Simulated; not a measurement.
## TiAl3 (I4/mmm): pressure against volume, fitted and tested on a withheld row

System: TiAl3 (I4/mmm), 3 Al and 1 Ti in the cell. From the study “Phonons of TiAl3 (I4/mmm) against volume”.

Method: DFT LDA, scalar-relativistic, plane waves, PAW; PAW set soft_1. Settings shared by all rows: cutoff 420 eV, 16×16×16 k-mesh. The runs are without spin polarisation, although the cell has an odd electron count. The PAW files were made for PBE; the program adapts parts of them to the functional of the run, but their partial waves stay those of PBE, an approximation that was not tested in this session. Only the zone centre was solved, so an instability at another wavevector cannot show here.

Each row is one cell with its response, relaxed at fixed volume as far as symmetry leaves anything free; energies are extrapolated to zero smearing, and E0 is that at rest; shape and atoms are relaxed in each cell where symmetry leaves them free; all runs use 16×16×16 k points and Methfessel-Paxton smearing of 0.2 eV.

Computed values, one withheld:

| volume (Å³/atom) | pressure (GPa) |
| --- | --- |
| 13.626 | 15.22 |
| 13.929 | 11.53 |
| 14.232 | 8.19 |
| 14.534 | 5.18 |
| 14.837 | ? |
| 14.989 | 1.20 |
| 15.14 | 0.00 |
| 15.443 | -2.22 |
| 15.746 | -4.23 |
| 16.048 | -6.04 |

What pressure should the row at volume = 14.837 Å³/atom hold? Fit a suitable law to the other rows.

**Law.** The bulk modulus is B = −dP/d ln V, and it changes with volume, so the pressure is fitted as a parabola in u = ln(V/14.989). In symbols, P = c0 + c1 u + c2 u², with pressure in GPa.

**Fit.** Least squares on 9 rows gives c0 = 1.1845, c1 = -122.663 and c2 = 253.901.

| volume (Å³/atom) | u | computed | fit | computed − fit |
| --- | --- | --- | --- | --- |
| 13.626 | -0.095337 | 15.22 | 15.187 | 0.033 |
| 13.929 | -0.073344 | 11.53 | 11.547 | -0.017 |
| 14.232 | -0.051824 | 8.19 | 8.223 | -0.033 |
| 14.534 | -0.030826 | 5.18 | 5.207 | -0.027 |
| 14.989 | 0 | 1.20 | 1.185 | 0.015 |
| 15.14 | 0.010024 | 0.00 | -0.020 | 0.020 |
| 15.443 | 0.029839 | -2.22 | -2.250 | 0.030 |
| 15.746 | 0.04927 | -4.23 | -4.243 | 0.013 |
| 16.048 | 0.068268 | -6.04 | -6.006 | -0.034 |

At V = 14.989, where u = 0, the slope gives B = −dP/d ln V = 123 GPa. The fit crosses zero pressure at u = 0.00986, V = 15.14 Å³/atom.

**Prediction.** At volume = 14.837 Å³/atom, u = -0.010193, so the law predicts 2.461 GPa. The computed value is 2.46 GPa, within one unit of its last digit of the prediction. The row lies between fitted rows, so this is an interpolation. The miss is of the size of the rounding of the printed values.

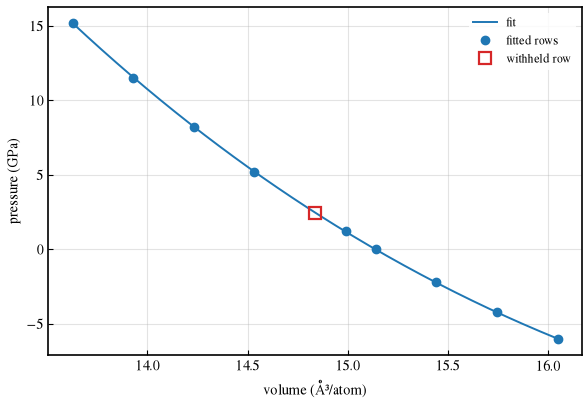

The rows, the fitted law and the withheld row.

Wall times in the study that this comes from, which may hold more runs than are used here (LDA, TiAl3, 4 atoms, k-mesh 16×16×16, cutoff 420 eV), all on 4 threads of Intel Xeon 6975P-C (Granite Rapids), shared host:

| run | runs | wall time |
| --- | --- | --- |
| cell relaxation | 11 | 8.6 to 13 s each |
| DFPT phonons | 10 | 50 to 61 s each |

[Hosts, paths, dates, database ids (printed as entryN), source tags and the programs' standing remarks are cut or masked in the printed files.]
